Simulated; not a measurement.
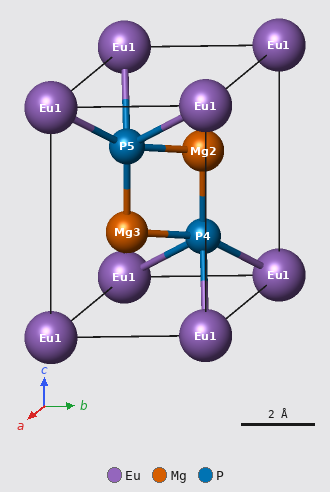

The structure as given in the input (ball-and-stick view of the cell of the calculation, seen at an oblique angle; atoms are numbered from 1 in the order of the input). An atom can appear more than once, as a periodic image.

**Run report: EuMg2P2, geometry relaxation (part 1 of 3)**

The run: geometry relaxation of EuMg2P2 (5 atoms in the cell). Method and program: DFT, PBEsol, plane waves, PAW, spin-polarised.

The structure derives from a Materials Project entry. Figures and captions count atoms from 1; the log counts them from 0 in places.

## Input file
```yaml
crystal:
  lattice:
    - [4.28477618, 0.0, 0.0]
    - [-2.14238809, 3.71072502, 0.0]
    - [0.0, 0.0, 7.10826128]
  atoms:
    - { symbol: Eu, position: [0.0, 0.0, 0.0], spin: 7.43 }
    - { symbol: Mg, position: [0.3333333333, 0.6666666667, 0.63184236] }
    - { symbol: Mg, position: [0.6666666667, 0.3333333333, 0.36815764] }
    - { symbol: P, position: [0.3333333333, 0.6666666667, 0.25959868] }
    - { symbol: P, position: [0.6666666667, 0.3333333333, 0.74040132] }
basis:
  ecutwfc: 420
kpoints:
  mp_grid: { grid: [9, 9, 6] }
hamiltonian:
  xc: pbesol
scf:
  occupations: { method: tetrahedron }
  lower_state_search: "off"
  initial_density: { chi_scale: 0.0 }
output:
  forces: true
  eigenvalues: true
  stress: true
magnetization:
  spin_polarized: true
relax:
  adjacent_minimum: "off"
  f_tol: 0.005
  max_steps: 80
  cell: { stress_tol: 0.05 }
```

Hardware: 8 threads of AMD EPYC (Zen 3), 32 GiB of memory available, shared host.

Run as:
```bash
dft run input.yaml --threads 8 --pin off --max-ram 14336MiB --backend cpu --events-out ev --progress --plain --runs-dir out
```

## What the program printed
```
Warning: relax: with tetrahedron occupations the Hellmann–Feynman forces and the energy need not agree along the walk (scf.occupations.method in the input reference, under Limitations); prefer a smearing scheme for the relaxation and re-run the relaxed geometry with tetrahedron occupations for the final energies/DOS
Warning: output.forces, output.stress, relax.cell or npt_langevin: where a Kohn–Sham band that disperses or a degenerate level is filled in part under the method tetrahedron, the forces or the stress that this run publishes need not agree with its energy (scf.occupations.method in the input reference, under Limitations); prefer a smearing scheme for the forces or the stress
Engine: dft, x86_64-unknown-linux-gnu
Pseudopotentials: kind: paw
Pseudopotential: Eu, paw, valence charge 17, recommended cutoff 420 eV (normal), Eu.paw
Pseudopotential: Mg, paw, valence charge 10, recommended cutoff 420 eV (normal), Mg.paw
Pseudopotential: P, paw, valence charge 5, recommended cutoff 420 eV (normal), P.paw
Functional definition: PBEsol
  exchange = pbesol_x
  correlation = pbesol_c
Crystal: 5 atoms, lattice volume = 113.019 Å³
Basis set: ecut = 420 eV, 2225 PW (Γ), exchange–correlation on 60×60×96 points (8 copies of the dense FFT grid, shifted against one another)
Bands: 33, of which v1, the nominal top of the filled ones, is band 24 counted from 1 (23 counted from 0)
Symmetry: 12 space group operations
Space group: P-3m1 (ITA 164), of the structure as read, at distance tolerance 4.8e-5 Å
Magnetic group: BNS 164.85 (UNI 1315), of the structure as read, at distance tolerance 4.8e-5 Å
k-points: 62 of 486
Non-local potential: Eu, projectors of the file, l = 0: 3, l = 1: 2, l = 2: 2, l = 3: 3
Non-local potential: Mg, projectors of the file, l = 0: 3, l = 1: 2, l = 2: 1
Non-local potential: P, projectors of the file, l = 0: 2, l = 1: 2, l = 2: 2
PAW form: soft (Blöchl's): semilocal exchange-correlation on the pseudo side does not see the compensation charge
PAW frozen core: Eu, regenerated for the run's functional, and the local potential with it (the file was generated under x = pbe(κ = 0.804, μ = 0.2195149727645171), c = pbe(β = 0.06672455060314922))
PAW frozen core: Mg, regenerated for the run's functional, and the local potential with it (the file was generated under x = pbe(κ = 0.804, μ = 0.2195149727645171), c = pbe(β = 0.06672455060314922))
PAW frozen core: P, regenerated for the run's functional, and the local potential with it (the file was generated under x = pbe(κ = 0.804, μ = 0.2195149727645171), c = pbe(β = 0.06672455060314922))
PAW one-centre angular grid: Eu, 590 points (default); XC on 64 Gauss nodes
PAW one-centre angular grid: Mg, 110 points (default); XC on 64 Gauss nodes
PAW one-centre angular grid: P, 110 points (default); XC on 64 Gauss nodes
Initial density: superposition of atomic densities (chi_scale 0, normalization cell)
Starting moments: Σ|m| = 7.43 μB on 1 of 5 sites
Initial wavefunctions: pseudopotential atomic-orbital guess
Functional: x = pbesol(κ = 0.804, μ = 0.12345679012345678), c = pbesol(β = 0.046)
SCF iter   1: F=—  HF=-13972.660613 eV  |F-HF|=—  |Δ(HF+E_count)|=         —  Δρ=1.86e-1 (↑1.86e-1 ↓1.39e-1)  dr2=6.06e0  dr2_m=2.69e1  M=7.000 μB ∫|m|=7.464 μB  β_m=1.00  ethr=3.10e-3  ⟨swp⟩=7.3  Hψ=19162  notcnv=0
preconditioner: auto → Resta (q_TF=auto, 2.357 Å⁻¹)  ε∞=6.1  [insulator: Δε(μ)=0.933 eV  Ē_g=7.850 eV  n_scr=22 (ndim 8)  ℏωp=17.8 eV  f_vac=0.000  ε∞_Penn≈6.1]
spin=Collinear: Resta preconditioning applied to the charge; magnetization (m = ρ↑ − ρ↓) channel mixes plain (no charge-response kernel on spin).
SCF iter   2: F=—  HF=-13966.359991 eV  |F-HF|=—  |Δ(HF+E_count)|=    6.30e0  Δρ=2.93e-2 (↑2.93e-2 ↓1.79e-2)  dr2=1.96e0  dr2_m=3.87e-1  M=7.000 μB ∫|m|=7.244 μB  β_m=1.00  ethr=3.10e-3  ⟨swp⟩=3.5  Hψ=10333  notcnv=0  defer=223
SCF iter   3: F=—  HF=-13968.902300 eV  |F-HF|=—  |Δ(HF+E_count)|=    2.54e0  Δρ=1.30e-2 (↑1.30e-2 ↓6.85e-3)  dr2=4.14e-1  dr2_m=4.55e-2  M=6.998 μB ∫|m|=7.148 μB  β_m=0.30  ethr=3.10e-3  ⟨swp⟩=3.3  Hψ=9039  notcnv=0  defer=222
SCF iter   4: F=—  HF=-13971.419809 eV  |F-HF|=—  |Δ(HF+E_count)|=    2.52e0  Δρ=2.31e-2 (↑2.31e-2 ↓6.77e-3)  dr2=9.01e-1  dr2_m=8.60e-2  M=7.000 μB ∫|m|=7.226 μB  β_m=1.00  ethr=8.81e-4  ⟨swp⟩=3.9  Hψ=9198  notcnv=0  defer=221
SCF iter   5: F=—  HF=-13972.618875 eV  |F-HF|=—  |Δ(HF+E_count)|=    1.20e0  Δρ=6.75e-3 (↑6.75e-3 ↓4.06e-3)  dr2=1.13e-1  dr2_m=6.69e-3  M=7.000 μB ∫|m|=7.152 μB  β_m=1.00  ethr=8.81e-4  ⟨swp⟩=3.7  Hψ=10183  notcnv=0  defer=231
SCF iter   6: F=—  HF=-13973.631689 eV  |F-HF|=—  |Δ(HF+E_count)|=    1.01e0  Δρ=9.88e-2 (↑9.88e-2 ↓3.49e-3)  dr2=1.13e1  dr2_m=2.50e0  M=6.301 μB ∫|m|=6.381 μB  β_m=0.30  ethr=2.40e-4  ⟨swp⟩=5.2  Hψ=11195  notcnv=0  defer=367
SCF iter   7: F=—  HF=-13973.391858 eV  |F-HF|=—  |Δ(HF+E_count)|=   2.40e-1  Δρ=2.74e-2 (↑2.74e-2 ↓7.30e-3)  dr2=4.56e-1  dr2_m=3.09e-1  M=7.000 μB ∫|m|=7.197 μB  β_m=1.00  ethr=2.40e-4  ⟨swp⟩=5.2  Hψ=12813  notcnv=0  defer=213
SCF iter   8: F=—  HF=-13973.373480 eV  |F-HF|=—  |Δ(HF+E_count)|=   1.84e-2  Δρ=3.21e-3 (↑3.21e-3 ↓1.23e-3)  dr2=1.59e-2  dr2_m=2.81e-3  M=7.000 μB ∫|m|=7.145 μB  β_m=1.00  ethr=2.40e-4  ⟨swp⟩=3.8  Hψ=9692  notcnv=0  defer=226
SCF iter   9: F=—  HF=-13973.488693 eV  |F-HF|=—  |Δ(HF+E_count)|=   1.15e-1  Δρ=4.33e-3 (↑4.33e-3 ↓8.55e-4)  dr2=2.85e-2  dr2_m=3.69e-3  M=7.000 μB ∫|m|=7.163 μB  β_m=1.00  ethr=3.37e-5  ⟨swp⟩=2.4  Hψ=7047  notcnv=0  defer=228
SCF iter  10: F=—  HF=-13973.543165 eV  |F-HF|=—  |Δ(HF+E_count)|=   5.45e-2  Δρ=7.58e-3 (↑7.58e-3 ↓2.74e-4)  dr2=5.96e-2  dr2_m=1.55e-2  M=6.999 μB ∫|m|=7.138 μB  β_m=0.30  ethr=3.37e-5  ⟨swp⟩=4.3  Hψ=8230  notcnv=0  defer=231
SCF iter  11: F=—  HF=-13973.557797 eV  |F-HF|=—  |Δ(HF+E_count)|=   1.46e-2  Δρ=2.53e-3 (↑2.53e-3 ↓3.24e-4)  dr2=6.47e-3  dr2_m=1.80e-3  M=7.000 μB ∫|m|=7.163 μB  β_m=1.00  ethr=3.37e-5  ⟨swp⟩=3.9  Hψ=7903  notcnv=0  defer=232
SCF iter  12: F=—  HF=-13973.569515 eV  |F-HF|=—  |Δ(HF+E_count)|=   1.17e-2  Δρ=2.76e-4 (↑2.45e-4 ↓2.76e-4)  dr2=1.71e-5  dr2_m=6.74e-5  M=7.000 μB ∫|m|=7.158 μB  β_m=0.30  ethr=1.38e-5  ⟨swp⟩=2.9  Hψ=6673  notcnv=0  defer=245
SCF iter  13: F=—  HF=-13973.575411 eV  |F-HF|=—  |Δ(HF+E_count)|=   5.90e-3  Δρ=2.85e-4 (↑2.85e-4 ↓2.60e-4)  dr2=3.92e-6  dr2_m=7.65e-5  M=7.000 μB ∫|m|=7.159 μB  β_m=0.30  ethr=3.63e-8  ⟨swp⟩=4.6  Hψ=10540  notcnv=0  defer=245
Mixer restart at iter 13: flushing history
spin-set hold released at iteration 13 (site moments contracting): the magnetisation degrees of freedom join the quasi-Newton model from the next iteration; the mixer history was flushed
SCF iter  14: F=—  HF=-13973.578283 eV  |F-HF|=—  |Δ(HF+E_count)|=   2.87e-3  Δρ=2.35e-4 (↑1.57e-4 ↓2.35e-4)  dr2=1.34e-5  dr2_m=3.77e-5  M=7.000 μB ∫|m|=7.160 μB  β_m=0.65  ethr=8.35e-9  ⟨swp⟩=4.2  Hψ=10534  notcnv=0  defer=245
SCF iter  15: F=—  HF=-13973.582128 eV  |F-HF|=—  |Δ(HF+E_count)|=   3.85e-3  Δρ=1.92e-3 (↑1.92e-3 ↓4.53e-5)  dr2=3.84e-3  dr2_m=9.97e-4  M=7.000 μB ∫|m|=7.157 μB  β_m=0.39  ethr=8.35e-9  ⟨swp⟩=6.4  Hψ=12562  notcnv=0  defer=247
SCF iter  16: F=—  HF=-13973.581387 eV  |F-HF|=—  |Δ(HF+E_count)|=   7.41e-4  Δρ=4.84e-4 (↑4.84e-4 ↓8.15e-5)  dr2=1.83e-4  dr2_m=8.11e-5  M=7.000 μB ∫|m|=7.160 μB  β_m=0.70  ethr=8.35e-9  ⟨swp⟩=5.9  Hψ=11098  notcnv=0  defer=246
SCF iter  17: F=—  HF=-13973.581337 eV  |F-HF|=—  |Δ(HF+E_count)|=   5.04e-5  Δρ=2.27e-4 (↑2.27e-4 ↓3.04e-5)  dr2=4.34e-5  dr2_m=1.68e-5  M=7.000 μB ∫|m|=7.161 μB  β_m=0.85  ethr=8.35e-9  ⟨swp⟩=4.2  Hψ=7813  notcnv=0  defer=250
SCF iter  18: F=—  HF=-13973.581301 eV  |F-HF|=—  |Δ(HF+E_count)|=   3.62e-5  Δρ=2.55e-6 (↑2.09e-6 ↓2.55e-6)  dr2=6.27e-9  dr2_m=4.03e-9  M=7.000 μB ∫|m|=7.162 μB  β_m=0.92  ethr=8.35e-9  ⟨swp⟩=4.0  Hψ=7928  notcnv=0  defer=249
SCF iter  19: F=—  HF=-13973.581300 eV  |F-HF|=—  |Δ(HF+E_count)|=   4.23e-7  Δρ=3.52e-6 (↑3.52e-6 ↓7.09e-7)  dr2=1.74e-8  dr2_m=2.88e-9  M=7.000 μB ∫|m|=7.162 μB  β_m=0.92  ethr=1.33e-11  ⟨swp⟩=4.7  Hψ=9834  notcnv=0  defer=249
SCF iter  20: F=—  HF=-13973.581301 eV  |F-HF|=—  |Δ(HF+E_count)|=   1.08e-6  Δρ=7.64e-7 (↑7.64e-7 ↓1.53e-7)  dr2=7.34e-10  dr2_m=1.50e-10  M=7.000 μB ∫|m|=7.162 μB  β_m=0.96  ethr=1.33e-11  ⟨swp⟩=3.4  Hψ=7144  notcnv=0  defer=249
SCF iter  21: F=—  HF=-13973.581301 eV  |F-HF|=—  |Δ(HF+E_count)|=   7.49e-9  Δρ=4.57e-7 (↑4.57e-7 ↓5.28e-8)  dr2=2.31e-10  dr2_m=5.11e-11  M=7.000 μB ∫|m|=7.162 μB  β_m=0.94  ethr=1.56e-12  ⟨swp⟩=3.2  Hψ=6142  notcnv=0  defer=249
iter 22 did not close the SCF: its close was put off until two iterations running show no level that it waits for move by more than its bar (scf_convergence_deferred on its scf_iter line)
SCF iter  22: F=-13973.581301 eV  HF=-13973.581301 eV  |F-HF|=2.18e-11  |Δ(HF+E_count)|=   1.26e-7  Δρ=1.72e-7 (↑1.72e-7 ↓1.36e-8)  dr2=3.06e-11  dr2_m=7.56e-12  M=7.000 μB ∫|m|=7.162 μB  β_m=0.97  ethr=1.00e-12  ⟨swp⟩=3.7  Hψ=14379  notcnv=0
iter 23 did not close the SCF: its close was put off until two iterations running show no level that it waits for move by more than its bar (scf_convergence_deferred on its scf_iter line)
SCF iter  23: F=-13973.581301 eV  HF=-13973.581301 eV  |F-HF|=3.64e-12  |Δ(HF+E_count)|=   1.91e-8  Δρ=5.16e-8 (↑5.16e-8 ↓6.24e-9)  dr2=3.19e-12  dr2_m=7.12e-13  M=7.000 μB ∫|m|=7.162 μB  β_m=0.99  ethr=1.00e-12  ⟨swp⟩=2.0  Hψ=10836  notcnv=0
SCF iter  24: F=-13973.581301 eV  HF=-13973.581301 eV  |F-HF|=1.82e-12  |Δ(HF+E_count)|=   8.90e-9  Δρ=7.56e-9 (↑7.56e-9 ↓1.55e-9)  dr2=7.80e-14  dr2_m=1.48e-14  M=7.000 μB ∫|m|=7.162 μB  ethr=1.00e-12  ⟨swp⟩=1.8  Hψ=9188  notcnv=0
SCF 1 converged in 24 iterations: F = -13973.581301 eV  dr2 = 7.80e-14
  greatest PAW one-centre occupation: 1.000 electrons in one spin orbital (limit 2), on the Eu atom at site 0 (counted from 0), in its partial waves of l = 0
relax step   1: F+E_penalty+E_count = -13973.58130129 eV  Δ(F+E_penalty+E_count) = +0.000e0 eV  max|allowed force component| = 2.438e-1 eV/Å  Δτ_max = 0.0000 Å  P = -2.386 GPa  Ω = 113.019 Å³  (24 SCF iters, accepted)
Crystal: 5 atoms, lattice volume = 106.282 Å³
Basis set: ecut = 420 eV, 2093 PW (Γ), exchange–correlation on 60×60×96 points (8 copies of the dense FFT grid, shifted against one another)
Initial density: handed on by an earlier stage of this run
Starting moments: Σ|m| = 7.43 μB on 1 of 5 sites; this step starts from the density that it was given
Initial wavefunctions: those handed on with the density
iter 1 solved again at ethr=4.35e-4 eV; its pass at ethr=3.10e-3 eV (dr2=2.05e-1 eV) is discarded
```

Run time: the run behind this (5 atoms in its input) needed 21 s on 8 threads of AMD EPYC 7R43 (Zen 3). The machine was shared, and the program was a development build.
